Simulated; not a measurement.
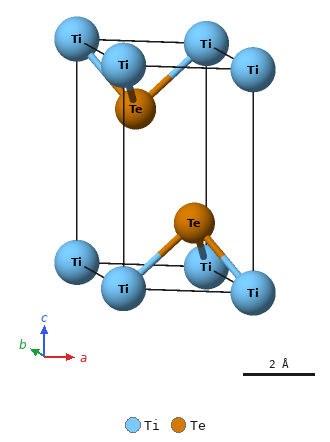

The structure (ball-and-stick view of the cell of the calculation, seen slightly off an axis). An atom can appear more than once, as a periodic image. Near neighbours in the periodic cell (some may lie outside the picture): Ti has 6 Te at 2.74 Å; Te has 3 Ti at 2.74 Å.

Run report: TiTe₂, single-point calculation

- system: TiTe₂ (3 atoms in the cell)
- method: DFT, PBEsol, PAW with the program's default frozen-core files, scalar-relativistic; levels and slopes on a fine mesh, independent-particle optical spectra, no spin polarisation

The structure derives from an entry of the Crystallography Open Database. It belongs to a series of runs on one base structure; here: PAW files in place of LAPW.

The program's output
```
Engine: dft, x86_64-unknown-linux-gnu
Pseudopotentials: kind: paw
Pseudopotential: Ti, paw, valence charge 12, recommended cutoff 420 eV (normal), Ti.paw
Pseudopotential: Te, paw, valence charge 16, recommended cutoff 420 eV (normal), Te.paw
Functional definition: PBEsol
  exchange = pbesol_x
  correlation = pbesol_c
Crystal: 3 atoms, lattice volume = 76.262 Å³
Basis set: ecut = 420 eV, 1485 PW (Γ), exchange–correlation on 50×50×90 points (8 copies of the dense FFT grid, shifted against one another)
Bands: 27, of which v1, the nominal top of the filled ones, is band 22 counted from 1 (21 counted from 0)
Symmetry: 12 space group operations
Space group: P-3m1 (ITA 164), of the structure as read, at distance tolerance 4.2e-5 Å
k-points: 72 of 600
Non-local potential: Ti, projectors of the file, l = 0: 3, l = 1: 2, l = 2: 3, l = 3: 1
Non-local potential: Te, projectors of the file, l = 0: 2, l = 1: 2, l = 2: 2, l = 3: 2
PAW form: soft (Blöchl's): semilocal exchange-correlation on the pseudo side does not see the compensation charge
PAW frozen core: Ti, regenerated for the run's functional, and the local potential with it (the file was generated under x = pbe(κ = 0.804, μ = 0.2195149727645171), c = pbe(β = 0.06672455060314922))
PAW frozen core: Te, regenerated for the run's functional, and the local potential with it (the file was generated under x = pbe(κ = 0.804, μ = 0.2195149727645171), c = pbe(β = 0.06672455060314922))
PAW one-centre angular grid: Ti, 590 points (default); XC on 64 Gauss nodes
PAW one-centre angular grid: Te, 590 points (default); XC on 64 Gauss nodes
Initial density: superposition of atomic densities (neutral atoms: chi_scale 0, normalization atom), corrected by the library's trained network
Initial wavefunctions: pseudopotential atomic-orbital guess
Functional: x = pbesol(κ = 0.804, μ = 0.12345679012345678), c = pbesol(β = 0.046)
SCF iter   1: F=—  HF=-16279.105052 eV  |F-HF|=—  |Δ(HF+E_count)|=         —  Δρ=6.87e-3  dr2=5.62e-2  ethr=1.77e-3  ⟨swp⟩=5.8  Hψ=8561  notcnv=0
preconditioner: auto → Kerker (q_TF=auto, 2.489 Å⁻¹)  [metal: Δε(μ)=0.007 eV  Ē_g=6.569 eV  σ=0.080 eV  W_gap=0.02  n_scr=22 (ndim 8)  ℏωp=17.0 eV  f_vac=0.009  D(μ)=1.18/eV (n_scr^D=2)]
SCF iter   2: F=—  HF=-16279.098690 eV  |F-HF|=—  |Δ(HF+E_count)|=   6.36e-3  Δρ=3.54e-3  dr2=1.58e-2  ethr=1.28e-4  ⟨swp⟩=2.0  Hψ=2815  notcnv=0
SCF iter   3: F=—  HF=-16279.096890 eV  |F-HF|=—  |Δ(HF+E_count)|=   1.80e-3  Δρ=4.24e-4  dr2=1.83e-4  ethr=3.59e-5  ⟨swp⟩=2.3  Hψ=2507  notcnv=0
SCF iter   4: F=—  HF=-16279.096862 eV  |F-HF|=—  |Δ(HF+E_count)|=   2.80e-5  Δρ=1.76e-4  dr2=3.52e-5  ethr=4.16e-7  ⟨swp⟩=2.0  Hψ=3441  notcnv=0
SCF iter   5: F=—  HF=-16279.096843 eV  |F-HF|=—  |Δ(HF+E_count)|=   1.87e-5  Δρ=8.00e-5  dr2=7.58e-6  ethr=8.00e-8  ⟨swp⟩=2.6  Hψ=2546  notcnv=0
SCF iter   6: F=—  HF=-16279.096841 eV  |F-HF|=—  |Δ(HF+E_count)|=   1.91e-6  Δρ=1.34e-5  dr2=2.30e-7  ethr=1.72e-8  ⟨swp⟩=2.1  Hψ=2596  notcnv=0
SCF iter   7: F=—  HF=-16279.096842 eV  |F-HF|=—  |Δ(HF+E_count)|=   6.87e-7  Δρ=4.13e-6  dr2=3.45e-8  ethr=5.23e-10  ⟨swp⟩=2.2  Hψ=2370  notcnv=0
SCF iter   8: F=—  HF=-16279.096842 eV  |F-HF|=—  |Δ(HF+E_count)|=   4.71e-9  Δρ=1.75e-6  dr2=3.52e-9  ethr=7.83e-11  ⟨swp⟩=2.1  Hψ=2411  notcnv=0
SCF iter   9: F=—  HF=-16279.096842 eV  |F-HF|=—  |Δ(HF+E_count)|=  3.42e-10  Δρ=5.52e-7  dr2=5.25e-10  ethr=7.99e-12  ⟨swp⟩=3.0  Hψ=3907  notcnv=0
SCF iter  10: F=—  HF=-16279.096842 eV  |F-HF|=—  |Δ(HF+E_count)|=  2.55e-11  Δρ=1.65e-7  dr2=2.12e-11  ethr=1.19e-12  ⟨swp⟩=3.0  Hψ=3532  notcnv=0
SCF iter  11: F=-16279.096842 eV  HF=-16279.096842 eV  |F-HF|=3.64e-12  |Δ(HF+E_count)|=    0.00e0  Δρ=6.00e-8  dr2=3.40e-12  ethr=1.00e-12  ⟨swp⟩=6.0  Hψ=7996  notcnv=0
SCF 1 converged in 11 iterations: F = -16279.096842 eV  dr2 = 3.40e-12
  greatest PAW one-centre occupation: 0.999 electrons in one spin orbital (limit 2), on the Ti atom at site 0 (counted from 0), in its partial waves of l = 0
```

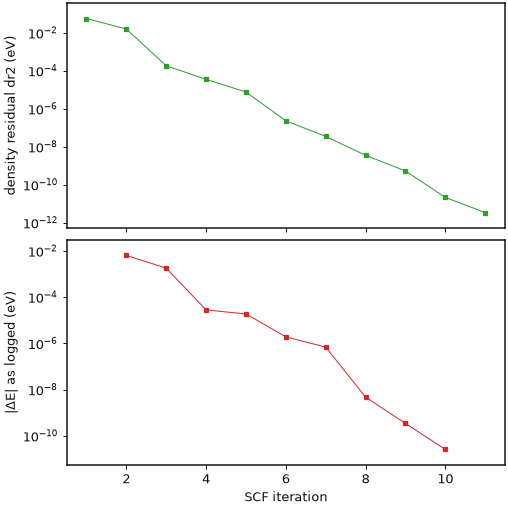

Convergence of the self-consistent field: density residual dr2 and size of the energy change against the SCF iteration. The residual falls at every step.

```
NSCF: frozen V_eff on 168 k-points
Optics k sum: 0 of 168 k-points
Optics k sum: 9 of 168 k-points
Optics k sum: 17 of 168 k-points
Optics k sum: 26 of 168 k-points
Optics k sum: 34 of 168 k-points
Optics k sum: 42 of 168 k-points
Optics k sum: 51 of 168 k-points
Optics k sum: 59 of 168 k-points
Optics k sum: 68 of 168 k-points
Optics k sum: 76 of 168 k-points
Optics k sum: 84 of 168 k-points
Optics k sum: 93 of 168 k-points
Optics k sum: 101 of 168 k-points
Optics k sum: 110 of 168 k-points
Optics k sum: 118 of 168 k-points
Optics k sum: 126 of 168 k-points
Optics k sum: 135 of 168 k-points
Optics k sum: 143 of 168 k-points
Optics k sum: 152 of 168 k-points
Optics k sum: 160 of 168 k-points
Optics k sum: 168 of 168 k-points
Optics k sum: 0 of 168 k-points
Optics k sum: 9 of 168 k-points
Optics k sum: 17 of 168 k-points
Optics k sum: 26 of 168 k-points
Optics k sum: 34 of 168 k-points
Optics k sum: 42 of 168 k-points
Optics k sum: 51 of 168 k-points
Optics k sum: 59 of 168 k-points
Optics k sum: 68 of 168 k-points
Optics k sum: 76 of 168 k-points
Optics k sum: 84 of 168 k-points
Optics k sum: 93 of 168 k-points
Optics k sum: 101 of 168 k-points
Optics k sum: 110 of 168 k-points
Optics k sum: 118 of 168 k-points
Optics k sum: 126 of 168 k-points
Optics k sum: 135 of 168 k-points
Optics k sum: 143 of 168 k-points
Optics k sum: 152 of 168 k-points
Optics k sum: 160 of 168 k-points
Optics k sum: 168 of 168 k-points
Optics k sum: 0 of 168 k-points
Optics k sum: 9 of 168 k-points
Optics k sum: 17 of 168 k-points
Optics k sum: 26 of 168 k-points
Optics k sum: 34 of 168 k-points
Optics k sum: 42 of 168 k-points
Optics k sum: 51 of 168 k-points
Optics k sum: 59 of 168 k-points
Optics k sum: 68 of 168 k-points
Optics k sum: 76 of 168 k-points
Optics k sum: 84 of 168 k-points
Optics k sum: 93 of 168 k-points
Optics k sum: 101 of 168 k-points
Optics k sum: 110 of 168 k-points
Optics k sum: 118 of 168 k-points
Optics k sum: 126 of 168 k-points
Optics k sum: 135 of 168 k-points
Optics k sum: 143 of 168 k-points
Optics k sum: 152 of 168 k-points
Optics k sum: 160 of 168 k-points
Optics k sum: 168 of 168 k-points
NSCF: frozen V_eff on 168 k-points
output.optics: what the bands over the 88 summed would add to eps1, eps2 and the energy-loss function is held between a lower and an upper bound (5 Lanczos steps). eps1, eps2 and their loss function (loss_summed_bands) are given on every row as the summed bands alone make them. Along an axis, on a row where the two bounds hold the loss function to about 1 % of the greater of itself and 0.5 % of |1/eps|, its cell (loss_completed) is given, with the completed eps1 and eps2 that it is formed of (a cell that is left empty reads nan in the table and null in the record). The two bounds hold it so along every axis on all 150 rows up to 30.000 eV. The run works to bound the rows up to 30.000 eV and no higher ones: a peak of the loss function over that energy may be left empty with no warning. To have the run work for it, set output.optics.bands.spectra_wanted_up_to to a higher energy. perfect_screening_sum, loss_f_sum_n_eff and, beside carriers, perfect_screening_limit are those of loss_summed_bands: over the bounded function the two sums would run over rows that are not all bounded, and lack what the bands left out lay past the top of the energy grid. Bounded is said of the bands left out alone, which are those that the basis at basis.ecutwfc holds: it says nothing of that cutoff, of the k-point mesh, of what the sum inside its cells errs by (eps2_relative_error), of the factors of all_electron_strengths, nor of how far the SCF is converged. The bands left out are taken at the k-points, and what their mean over the points' cells stands off that by is in neither bound: the run's estimate of it, which the test of a row counts in, is 0.02 % of |eps| at the most among the values given; where the mean stood off by over 0.5 % the points' spread read 0.1 to 3 times that
SCF converged after 11 iterations
Free energy (F): -16279.096842 eV
Harris-Foulkes:  -16279.096842 eV  (|F-HF|=3.64e-12)
Internal energy: -16279.069867 eV  (E = F + TS)
E sigma→0 (E₀):  -16279.083354 eV
Entropy (-TS):   -0.026975 eV (-8.992 meV/atom)
Fermi energy:    10.935784 eV
--- Per-component energies (eV) ---
  E_band       = -638.456953
  E_kinetic    = 635.508279
  E_local      = -3277.444336  (includes V_loc(G=0)·N_el)
  E_nonlocal   = -605.735584
  E_hartree    = 1936.325969
  E_xc         = -344.870431
  E_vxc        = -331.773839  (∫ρ·V_xc dr)
  E_paw        = -10192.421045  (= ΣΔE_a)
  E_vpaw       = -931.663167  (= ΣTr[D̂ρ^β])
  E_aug_tail   = -0.000256  (compensation charges beyond the density's cutoff)
  E_ewald      = -4431.321478
  E_core_change = 0.889015  (= ΣΔE_core)
  E_smearing   = -0.026975  (= −TS)
  E_closure    = -0.000000  (closes the sum)
  Σ components = -16279.096842   (vs F -16279.096842, Δ=0.00e0)
--- Forces (eV/Å), atoms counted from 1 ---
  atom   1  Ti    -0.00000000    -0.00000000     0.00000000
  atom   2  Te    -0.00000000    -0.00000000    -0.00107264
  atom   3  Te     0.00000000     0.00000000     0.00107264
  max |Σ_I F_I| component: 3.47e-18 eV/Å
--- Stress (GPa, compression-positive) ---
       -0.001597       0.000000       0.000000
        0.000000      -0.001597      -0.000000
        0.000000      -0.000000      -0.017462
  P = ⅓ Tr σ = -0.0069 GPa (-0.069 kbar)
--- Band table (eV; the first three rows and the last of 72) ---
  k-point 0: bands = ["-46.1541", "-25.5737", "-25.5737", "-25.5702", "-25.5702", "-25.5489", "-25.5489", "-25.5469", "-25.5469", "-25.5402", "-25.5377", "-22.5134", "-22.5134", "-22.4946", "-1.7789", "-0.1546", "5.3853", "9.3517", "9.3517", "11.1910", "11.3965", "11.3965", "11.5575", "12.2390", "12.2390", "14.1513", "14.1513"]
  k-point 1: bands = ["-46.1541", "-25.5747", "-25.5747", "-25.5694", "-25.5694", "-25.5487", "-25.5487", "-25.5470", "-25.5470", "-25.5401", "-25.5379", "-22.5134", "-22.5134", "-22.4946", "-1.7000", "-0.3138", "5.7052", "9.3711", "9.3711", "10.4023", "11.3932", "11.3932", "11.8427", "12.1349", "12.1349", "14.2855", "14.2855"]
  k-point 2: bands = ["-46.1541", "-25.5761", "-25.5761", "-25.5684", "-25.5684", "-25.5483", "-25.5483", "-25.5470", "-25.5470", "-25.5396", "-25.5383", "-22.5134", "-22.5134", "-22.4946", "-1.4715", "-0.6891", "6.5513", "9.1247", "9.4119", "9.4119", "11.3869", "11.3869", "11.9496", "11.9496", "11.9827", "14.5365", "14.5365"]
  k-point 71: bands = ["-46.1499", "-25.5762", "-25.5674", "-25.5668", "-25.5627", "-25.5514", "-25.5505", "-25.5490", "-25.5462", "-25.5316", "-25.5314", "-22.5598", "-22.5475", "-22.4679", "0.4342", "0.5258", "6.4971", "6.5858", "7.4265", "7.6251", "9.1027", "9.2649", "11.8619", "11.8793", "12.2473", "13.8124", "14.3411"]
--- Fermi surface from the table of eigenstates, both spin states counted (twice the sheets' area in a run without spin) ---
  How far the three rows differ hints at the mesh's error and does not bound it.
  reading                E - E_F (eV)   area (Å⁻²)  resistivity times mean free path along x, y, z (Ω·m²), under one mean free path over the surface
  by tetrahedra                0.0414       14.086  1.6689e-15  1.6689e-15  5.4373e-15
  by the states' slopes        0.0188       12.442  2.0831e-15  2.0831e-15  3.8338e-15
  on every second point        0.0673        8.793  2.6996e-15  2.6996e-15  8.1991e-15
```

This output came from the following input.

Input
```yaml
crystal:
  lattice:
    - [3.69744649657, 0.0, 0.0]
    - [-1.84872324829, 3.20208259516, 0.0]
    - [0.0, 0.0, 6.44134522443]
  atoms:
    - { symbol: Ti, position: [0.0, 0.0, 0.0] }
    - { symbol: Te, position: [0.666666666667, 0.333333333333, 0.267356290619] }
    - { symbol: Te, position: [0.333333333333, 0.666666666667, 0.732643709381] }
kpoints:
  mp_grid: { grid: [10, 10, 6] }
scf:
  occupations: { method: fermi_dirac, width: 0.08 }
hamiltonian:
  xc: pbesol
  pseudopotentials: { kind: paw }
output:
  forces: true
  stress: true
  eigenvalues: true
  eigenstates:
    nscf_kmesh: { grid: [14, 14, 8] }
    de_dk: true
    e_range: [-14, 14]
  optics:
    e_range: [0, 30]
    de: 0.2
    sigma: 0.15
    bands: { spectra_wanted_up_to: 30 }
    nscf_kmesh: { grid: [14, 14, 8] }
    drude_damping: 0.1
checkpoint:
  write: ck
  write_wavefunctions: false
```

Launched with:
```bash
dft run input.yaml --threads 2 --pin off --max-ram 6144MiB --backend cpu --events-out ev --progress --plain --runs-dir out
```

Summary

| quantity | value |
| --- | --- |
| outcome | converged |
| space group (tolerance 0.01 Å) | P-3m1 (164) |
| electrons treated | 44 |
| free energy | −16279.0968 eV |
| Fermi energy | 10.936 eV |
| pressure | −0.01 GPa |
| largest force (length of the vector) | 0.001 eV/Å |
| hardware | 2 threads of Intel Xeon @ 2.50GHz (Skylake/Cascade Lake), 16 GiB of memory available, shared host |
| wall time | 17 min (CPU time 23 min) |
| peak memory | 2.3 GiB |

Warnings of the run: the optical spectrum is taken on partly filled bands.
